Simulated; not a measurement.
# AlH+ (doublet): correlated methods under varied settings at distance Al1–H2 = 2.623 Å

Aim: run AlH+ (doublet) at one geometry under a spread of methods and options, and see what each costs and gives.

Computed with an electronic-structure code, Gaussian basis. Level: the settings change from run to run.

27 further runs of the same task are left out: 4 for a known fault of the program, 17 that didn't finish, 6 set aside as unsound or not needed.

**1. The system**

The geometry derives from a PBE0/def2-TZVP stationary point (not a proven minimum). One bond is set to the value named and the two fragments are kept rigid.

2 atoms, charge 1, spin multiplicity 2.

Atoms are counted from 1 here; the program's logs count them from 0.

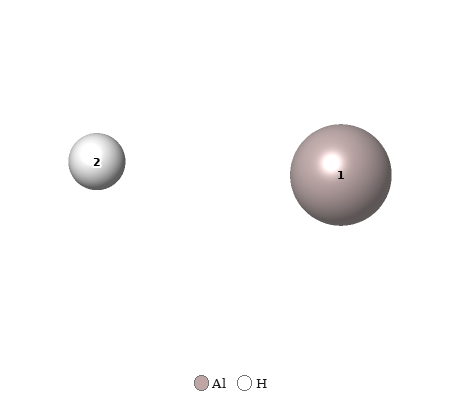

The geometry (aluminium light grey, hydrogen white); atoms are numbered from 1 in the order of the file.

**2. MP2 on ROHF/cc-pVDZ**

Contents of in.yaml:

```yaml
crystal:
  periodic: [false, false, false]
  atoms:
    - {symbol: Al, position_ang: [0.000000, 0.000000, 0.000000]}
    - {symbol: H, position_ang: [0.000000, 0.000000, 2.623000]}
basis:
  gaussian: {orbitals: cc-pVDZ}
total_charge: 1
magnetization: {spin_polarized: false, initial_magnetization: 1}
correlation: {method: mp2, electrons: valence}
accuracy: high
```

Launch:

```console
> dft run in.yaml --threads 1 --pin off --events-out ev --progress --plain --max-ram 2393MiB
```

What it wrote:

```text
Functional definition: HF
  name "HF"
  cite "Fock, Z. Phys. 61, 126 (1930) doi:10.1007/BF01340294"
  parent pbe
  exchange = exact_x
  correlation = 0
405 factors; integrals over basis functions are off by at most 3.9e-9 eV
mean field evaluation 1: about -6589.0025 eV, gradient 4.2e0 eV
mean field evaluation 2: about -6589.0028 eV, gradient 4.2e0 eV
mean field evaluation 4: about -6589.6837 eV, gradient 7.7e-1 eV
mean field evaluation 8: about -6589.6907 eV, gradient 5.8e-4 eV
mean field -6589.69067036 eV, -242.1666654829 hartree, gradient 2.1e-8 eV, S^2 0.750000; 0 other end points of the search recorded, 0 dependent functions left out
mean field evaluation 16: about -6589.5573 eV, gradient 2.4e0 eV
5 core orbitals not correlated: weight in the atoms' cores, before any rotation towards them, 1.000 or more for the frozen orbitals, at most 0.000 for the correlated occupied ones
reference -6589.69067036 eV, -242.1666654829 hartree; 2, 1 occupied and 16, 17 virtual orbitals, 405 factors
second order -0.71342487 eV of doubles, -0.00739804 eV of singles
Total energy: -6590.41149327 eV, -242.1931552363 hartree
```

Wall time 0.18 s (1 thread of Arm Neoverse V2, shared host).

**3. NEVPT2(1,4)/6-31G***

Contents of in.yaml:

```yaml
crystal:
  periodic: [false, false, false]
  atoms:
    - {symbol: Al, position_ang: [0.000000, 0.000000, 0.000000]}
    - {symbol: H, position_ang: [0.000000, 0.000000, 2.623000]}
basis:
  gaussian: {orbitals: "6-31G*", point_charges: [{charge: -1.00, position_ang: [4.807, -0.612, -0.318]}]}
total_charge: 1
magnetization: {spin_polarized: false, initial_magnetization: 1}
correlation: {method: sc_nevpt2, electrons: outside_noble_gas, active_space: {window: {electrons: 1, orbitals: 4}}}
```

Same command.

What it wrote:

```text
Functional definition: HF
  name "HF"
  cite "Fock, Z. Phys. 61, 126 (1930) doi:10.1007/BF01340294"
  parent pbe
  exchange = exact_x
  correlation = 0
197 factors; integrals over basis functions are off by at most 4.3e-4 eV
mean field evaluation 1: about -6591.5657 eV, gradient 4.3e0 eV
mean field evaluation 2: about -6591.5660 eV, gradient 4.3e0 eV
mean field evaluation 4: about -6592.2247 eV, gradient 8.2e-1 eV
mean field evaluation 8: about -6592.2313 eV, gradient 7.1e-4 eV
mean field -6592.23125864 eV, -242.2600303804 hartree, gradient 1.2e-6 eV, S^2 0.750000; 0 other end points of the search recorded, 0 dependent functions left out
reference -6592.23125864 eV, -242.2600303804 hartree; 7, 6 occupied and 14, 15 virtual orbitals, 197 factors
state -6592.23125864 eV, -242.2600303804 hartree
state -6592.23125864 eV, -242.2600303804 hartree; corrected -6592.87307188 eV, -242.2836165817 hartree
WARN: 3 active orbitals are nearly empty or full. The corrections depend on them more than the energy does, and are more stable in an active space without them
Total energy: -6592.87307188 eV, -242.2836165817 hartree
```

Run time: 0.18 s. Hardware: 1 thread of Arm Neoverse V2, shared host.

From the report: 4 determinants; active occupations 1.00, 0.00, 0.00, 0.00. The report marks this result as in doubt.

**4. NEVPT4(SD)(3,6)/cc-pVDZ**

Contents of in.yaml:

```yaml
crystal:
  periodic: [false, false, false]
  atoms:
    - {symbol: Al, position_ang: [0.000000, 0.000000, 0.000000]}
    - {symbol: H, position_ang: [0.000000, 0.000000, 2.623000]}
basis:
  gaussian: {orbitals: cc-pVDZ}
total_charge: 1
magnetization: {spin_polarized: false, initial_magnetization: 1}
correlation: {method: fic_nevpt4_sd, electrons: outside_noble_gas, active_space: {window: {electrons: 3, orbitals: 6}, states: [{multiplicity: 2, weights: [1, 1, 0.5, 0.5]}, {multiplicity: 4, weights: [1]}]}}
```

The command is unchanged.

What it wrote, cut to the lines that bear on the results:

```text
Functional definition: HF
  name "HF"
  cite "Fock, Z. Phys. 61, 126 (1930) doi:10.1007/BF01340294"
  parent pbe
[...]
394 factors; integrals over basis functions are off by at most 2.0e-7 eV
[...]
mean field -6589.69067035 eV, -242.1666654827 hartree, gradient 8.7e-7 eV, S^2 0.750000; 0 other end points of the search recorded, 0 dependent functions left out
reference -6589.69067035 eV, -242.1666654827 hartree; 7, 6 occupied and 16, 17 virtual orbitals, 394 factors
state -6590.62248525 eV, -242.2009090486 hartree
state -6586.84877673 eV, -242.0622278184 hartree
state -6586.50736641 eV, -242.0496812206 hartree
state -6586.43466309 eV, -242.0470094226 hartree
state -6590.62248525 eV, -242.2009090486 hartree; corrected -6590.79582021 eV, -242.2072789907 hartree
state -6586.84877673 eV, -242.0622278184 hartree; corrected -6587.06682474 eV, -242.0702409349 hartree
state -6586.50736641 eV, -242.0496812206 hartree; corrected -6586.70739509 eV, -242.0570321390 hartree
state -6586.43466309 eV, -242.0470094226 hartree; corrected -6586.70430364 eV, -242.0569185304 hartree
state -6586.15561912 eV, -242.0367547461 hartree
state -6586.15561912 eV, -242.0367547461 hartree; corrected -6586.30153059 eV, -242.0421168937 hartree
Total energy: -6587.71750623 eV, -242.0941530385 hartree
```

Wall time 0.96 s (1 thread of Arm Neoverse V2, shared host).

From the report: 44 determinants; active occupations (of the averaged states) 1.37, 0.94, 0.39, 0.17, 0.14, 0.00.

**5. BCCD(T) on ROHF/def2-SVPD**

Contents of in.yaml:

```yaml
crystal:
  periodic: [false, false, false]
  atoms:
    - {symbol: Al, position_ang: [0.000000, 0.000000, 0.000000]}
    - {symbol: H, position_ang: [0.000000, 0.000000, 2.623000]}
basis:
  gaussian: {orbitals: def2-SVPD}
total_charge: 1
magnetization: {spin_polarized: false, initial_magnetization: 1}
correlation: {method: bccd_t, electrons: outside_noble_gas}
```

Launched as before.

What it wrote, cut to the lines that bear on the results:

```text
Functional definition: HF
  name "HF"
  cite "Fock, Z. Phys. 61, 126 (1930) doi:10.1007/BF01340294"
  parent pbe
[...]
291 factors; integrals over basis functions are off by at most 5.4e-4 eV
[...]
mean field -6587.45539183 eV, -242.0845205120 hartree, gradient 1.6e-6 eV, S^2 0.750000; 0 other end points of the search recorded, 0 dependent functions left out
[...]
5 core orbitals not correlated: weight in the atoms' cores, before any rotation towards them, 1.000 or more for the frozen orbitals, at most 0.000 for the correlated occupied ones
reference -6587.45539183 eV, -242.0845205120 hartree; 2, 1 occupied and 25, 26 virtual orbitals, 291 factors
second order -0.73977186 eV of doubles, -0.00781240 eV of singles
cycle   1  -0.96898267 eV  change   -2.2e-1 eV  update   5.7e-2
[...]
cycle  12  -1.11912719 eV  change   -2.6e-7 eV  update   9.3e-7
perturbative correction -0.00419506 eV, -0.0001541658 hartree
Total energy: -6588.57871408 eV, -242.1258018433 hartree
```

Run time: 0.33 s. Hardware: 1 thread of Arm Neoverse V2, shared host.

From the report: correlation -1.1233 eV; largest double amplitude 0.11.

**6. NEVPT2(1,7)/6-31++G****

Contents of in.yaml:

```yaml
crystal:
  periodic: [false, false, false]
  atoms:
    - {symbol: Al, position_ang: [0.000000, 0.000000, 0.000000]}
    - {symbol: H, position_ang: [0.000000, 0.000000, 2.623000]}
basis:
  gaussian: {orbitals: "6-31++G**"}
total_charge: 1
magnetization: {spin_polarized: false, initial_magnetization: 1}
hamiltonian: {pseudopotentials: {relativity: none}}
correlation: {method: sc_nevpt2, electrons: valence, active_space: {window: {electrons: 1, orbitals: 7}, states: [{multiplicity: 2, weights: [1, 1]}]}}
```

The command is unchanged.

What it wrote, cut to the lines that bear on the results:

```text
Functional definition: HF
  name "HF"
  cite "Fock, Z. Phys. 61, 126 (1930) doi:10.1007/BF01340294"
  parent pbe
[...]
419 factors; integrals over basis functions are off by at most 2.1e-7 eV
[...]
mean field -6589.24706243 eV, -242.1503631923 hartree, gradient 1.3e-6 eV, S^2 0.750000; 0 other end points of the search recorded, 0 dependent functions left out
reference -6589.24706243 eV, -242.1503631923 hartree; 7, 6 occupied and 22, 23 virtual orbitals, 419 factors
state -6588.24155001 eV, -242.1134112925 hartree
state -6583.23914100 eV, -241.9295761520 hartree
state -6588.24155001 eV, -242.1134112925 hartree; corrected -6589.62610641 eV, -242.1642928016 hartree
state -6583.23914100 eV, -241.9295761520 hartree; corrected -6584.62504360 eV, -241.9805071332 hartree
WARN: 5 active orbitals are nearly empty or full. The corrections depend on them more than the energy does, and are more stable in an active space without them
Total energy: -6587.12557501 eV, -242.0723999674 hartree
```

Wall time 0.3 s (1 thread of Arm Neoverse V2, shared host).

From the report: 4 determinants; active occupations (of the averaged states) 0.50, 0.50, 0.00, 0.00, 0.00, 0.00, 0.00. The report marks this result as in doubt.

**7. HF/cc-pVTZ**

Contents of in.yaml:

```yaml
crystal:
  periodic: [false, false, false]
  atoms:
    - {symbol: Al, position_ang: [0.000000, 0.000000, 0.000000]}
    - {symbol: H, position_ang: [0.000000, 0.000000, 2.623000]}
basis:
  gaussian: {orbitals: cc-pVTZ}
total_charge: 1
magnetization: {spin_polarized: false, initial_magnetization: 1}
hamiltonian: {xc: hf}
accuracy: high
scf: {lower_state_search: light}
output: {forces: true, orbitals: {seedname: orbitals}}
```

The command is unchanged.

What it wrote:

```text
Functional definition: HF
  name "HF"
  cite "Fock, Z. Phys. 61, 126 (1930) doi:10.1007/BF01340294"
  parent pbe
  exchange = exact_x
  correlation = 0
599 factors; integrals over basis functions are off by at most 3.3e-9 eV
mean field evaluation 1: about -6589.1390 eV, gradient 4.5e0 eV
mean field evaluation 2: about -6589.1390 eV, gradient 4.5e0 eV
mean field evaluation 4: about -6589.8615 eV, gradient 9.6e-1 eV
mean field evaluation 8: about -6589.8720 eV, gradient 6.9e-4 eV
mean field -6589.87199396 eV, -242.1733290022 hartree, gradient 1.4e-8 eV, S^2 0.750000; 0 other end points of the search recorded, 0 dependent functions left out
the calculation of the forces begins
reference -6589.87199396 eV, -242.1733290022 hartree; 7, 6 occupied and 41, 42 virtual orbitals, 599 factors
Total energy: -6589.87199396 eV, -242.1733290022 hartree
Atom 0 at     0.000000     0.000000     0.000000 Å, force     0.000000    -0.000000    -0.081792 eV/Å
Atom 1 at     0.000000     0.000000     2.623000 Å, force     0.000000     0.000000     0.081792 eV/Å
Dipole moment:     0.000000     0.000000    -0.023770 e Å
```

Run time: 0.33 s. Hardware: 1 thread of Arm Neoverse V2, shared host.

**8. BCCD(T) on ROHF/cc-pVDZ**

Contents of in.yaml:

```yaml
crystal:
  periodic: [false, false, false]
  atoms:
    - {symbol: Al, position_ang: [0.000000, 0.000000, 0.000000]}
    - {symbol: H, position_ang: [0.000000, 0.000000, 2.623000]}
basis:
  gaussian: {orbitals: cc-pVDZ}
total_charge: 1
magnetization: {spin_polarized: false, initial_magnetization: 1}
correlation: {method: bccd_t, electrons: outside_noble_gas}
```

Launched as before.

What it wrote, cut to the lines that bear on the results:

```text
Functional definition: HF
  name "HF"
  cite "Fock, Z. Phys. 61, 126 (1930) doi:10.1007/BF01340294"
  parent pbe
[...]
224 factors; integrals over basis functions are off by at most 1.0e-3 eV
[...]
mean field -6589.69066659 eV, -242.1666653446 hartree, gradient 8.7e-7 eV, S^2 0.750000; 0 other end points of the search recorded, 0 dependent functions left out
[...]
5 core orbitals not correlated: weight in the atoms' cores, before any rotation towards them, 1.000 or more for the frozen orbitals, at most 0.000 for the correlated occupied ones
reference -6589.69066659 eV, -242.1666653446 hartree; 2, 1 occupied and 16, 17 virtual orbitals, 224 factors
second order -0.71340492 eV of doubles, -0.00739813 eV of singles
cycle   1  -0.95374795 eV  change   -2.3e-1 eV  update   5.8e-2
[...]
cycle  11  -1.10999204 eV  change   -3.2e-6 eV  update   2.7e-6
perturbative correction -0.00313461 eV, -0.0001151949 hartree
Total energy: -6590.80379325 eV, -242.2075719947 hartree
```

It took 0.24 s on 1 thread of Arm Neoverse V2, shared host.

From the report: correlation -1.1131 eV; largest double amplitude 0.11.

**9. BCCD/cc-pVTZ-DK**

Contents of in.yaml:

```yaml
crystal:
  periodic: [false, false, false]
  atoms:
    - {symbol: Al, position_ang: [0.000000, 0.000000, 0.000000]}
    - {symbol: H, position_ang: [0.000000, 0.000000, 2.623000]}
basis:
  gaussian: {orbitals: cc-pVTZ-DK}
total_charge: 1
magnetization: {spin_polarized: false, initial_magnetization: 1}
hamiltonian: {xc: {name: B3LYP}}
correlation: {method: bccd, electrons: outside_noble_gas}
scf: {lower_state_search: off}
output: {forces: true}
```

Same command.

What it wrote, cut to the lines that bear on the results:

```text
Functional definition: B3LYP
  name "B3LYP"
  cite "Stephens, Devlin, Chabalowski & Frisch, J. Phys. Chem. 98, 11623 (1994) doi:10.1021/j100096a001"
  cite "Becke, Phys. Rev. A 38, 3098 (1988) doi:10.1103/PhysRevA.38.3098"
  cite "Lee, Yang & Parr, Phys. Rev. B 37, 785 (1988) doi:10.1103/PhysRevB.37.785"
  cite "Vosko, Wilk & Nusair, Can. J. Phys. 58, 1200 (1980) doi:10.1139/p80-159"
[...]
287 factors; integrals over basis functions are off by at most 9.3e-4 eV
[...]
mean field -6615.57646382 eV, -243.1179508465 hartree, gradient 3.4e-6 eV, S^2 0.750000; 0 other end points of the search recorded, 0 dependent functions left out
5 core orbitals not correlated: weight in the atoms' cores, before any rotation towards them, 1.000 or more for the frozen orbitals, at most 0.000 for the correlated occupied ones
reference -6601.56319176 eV, -242.6029725968 hartree; 2, 1 occupied and 41, 42 virtual orbitals, 287 factors
second order -0.84033145 eV of doubles, -0.08820501 eV of singles
cycle   1  -1.13378849 eV  change   -2.1e-1 eV  update   5.3e-2
[...]
cycle  11  -1.27182130 eV  change   -1.3e-6 eV  update   3.1e-6
[...]
Total energy: -6602.83501305 eV, -242.6497111674 hartree
Relativity: scalar
Atom 0 at     0.000000     0.000000     0.000000 Å, force     0.000000    -0.000000     0.162217 eV/Å
Atom 1 at     0.000000     0.000000     2.623000 Å, force    -0.000000     0.000000    -0.162217 eV/Å
Dipole moment:     0.000000    -0.000000    -0.038315 e Å
Checks for a lower state left out: starts, cluster_reference, orbital_swaps, neighbouring_geometries, increment
```

It took 1.9 s on 1 thread of Arm Neoverse V2, shared host.

From the report: correlation -1.2718 eV; largest double amplitude 0.10.

**10. MRCISD+Q(relaxed)(3,5)/def2-TZVP**

Contents of in.yaml:

```yaml
crystal:
  periodic: [false, false, false]
  atoms:
    - {symbol: Al, position_ang: [0.000000, 0.000000, 0.000000]}
    - {symbol: H, position_ang: [0.000000, 0.000000, 2.623000]}
basis:
  gaussian: {orbitals: def2-TZVP}
total_charge: 1
magnetization: {spin_polarized: false, initial_magnetization: 1}
correlation: {method: fic_mrcisd_q_relaxed, electrons: outside_noble_gas, active_space: {window: {electrons: 3, orbitals: 5}}}
```

Launched as before.

What it wrote, cut to the lines that bear on the results:

```text
Functional definition: HF
  name "HF"
  cite "Fock, Z. Phys. 61, 126 (1930) doi:10.1007/BF01340294"
  parent pbe
[...]
274 factors; integrals over basis functions are off by at most 1.7e-3 eV
[...]
mean field -6589.73585194 eV, -242.1683258756 hartree, gradient 3.2e-6 eV, S^2 0.750000; 0 other end points of the search recorded, 0 dependent functions left out
reference -6589.73585194 eV, -242.1683258756 hartree; 7, 6 occupied and 36, 37 virtual orbitals, 274 factors
state -6590.75265072 eV, -242.2056925414 hartree
contracted CI cycle   1: correlation 0.00000000 eV, 0.0000000000 hartree, residual 2.48e0 eV
contracted CI cycle   2: correlation -0.12313559 eV, -0.0045251496 hartree, residual 6.88e-1 eV
contracted CI cycle   3: correlation -0.13429772 eV, -0.0049353504 hartree, residual 3.36e-1 eV
contracted CI cycle   4: correlation -0.13732966 eV, -0.0050467720 hartree, residual 1.32e-1 eV
contracted CI cycle   5: correlation -0.13783333 eV, -0.0050652814 hartree, residual 6.50e-2 eV
contracted CI cycle   6: correlation -0.13796700 eV, -0.0050701939 hartree, residual 3.23e-2 eV
contracted CI cycle   7: correlation -0.13799393 eV, -0.0050711835 hartree, residual 1.40e-2 eV
contracted CI cycle   8: correlation -0.13799774 eV, -0.0050713234 hartree, residual 4.14e-3 eV
contracted CI cycle   9: correlation -0.13799806 eV, -0.0050713351 hartree, residual 1.39e-3 eV
contracted CI cycle  10: correlation -0.13799809 eV, -0.0050713364 hartree, residual 4.39e-4 eV
state -6590.75265072 eV, -242.2056925414 hartree; corrected -6590.89127163 eV, -242.2107867658 hartree
Total energy: -6590.89127163 eV, -242.2107867658 hartree
```

Wall time 0.54 s (1 thread of Arm Neoverse V2, shared host).

From the report: 15 determinants; active occupations 1.88, 1.00, 0.04, 0.04, 0.04.

**11. All runs side by side**

 † marks a result that the program doubts.

```
                                           level         correlated  functions  energy (eV)    time
                             MP2 on ROHF/cc-pVDZ            valence         23   -6590.4115  0.18 s
    NEVPT2(1,4)/6-31G* (beside a point charge) †  outside noble gas         21   -6592.8731  0.18 s
NEVPT4(SD)(3,6)/cc-pVDZ (mean of several states)  outside noble gas         23   -6587.7175  0.96 s
                       BCCD(T) on ROHF/def2-SVPD  outside noble gas         32   -6588.5787  0.33 s
NEVPT2(1,7)/6-31++G** (mean of several states) †            valence         29   -6587.1256   0.3 s
                                      HF/cc-pVTZ                            48   -6589.8720  0.33 s
                         BCCD(T) on ROHF/cc-pVDZ  outside noble gas         23   -6590.8038  0.24 s
             BCCD/cc-pVTZ-DK (on B3LYP orbitals)  outside noble gas         48   -6602.8350   1.9 s
                MRCISD+Q(relaxed)(3,5)/def2-TZVP  outside noble gas         43   -6590.8913  0.54 s
```

**12. What came out**

| quantity | value |
| --- | --- |
| runs | 9 |
| quickest | MP2 on ROHF/cc-pVDZ, 0.18 s |
| slowest | BCCD/cc-pVTZ-DK (on B3LYP orbitals), 1.9 s |

**Reading.** Total energies in different bases, with other cores or another treatment of relativity can't be set against each other. BCCD/cc-pVTZ-DK (on B3LYP orbitals) took 11 times as long as MP2 on ROHF/cc-pVDZ; the jobs differ in more than the method.
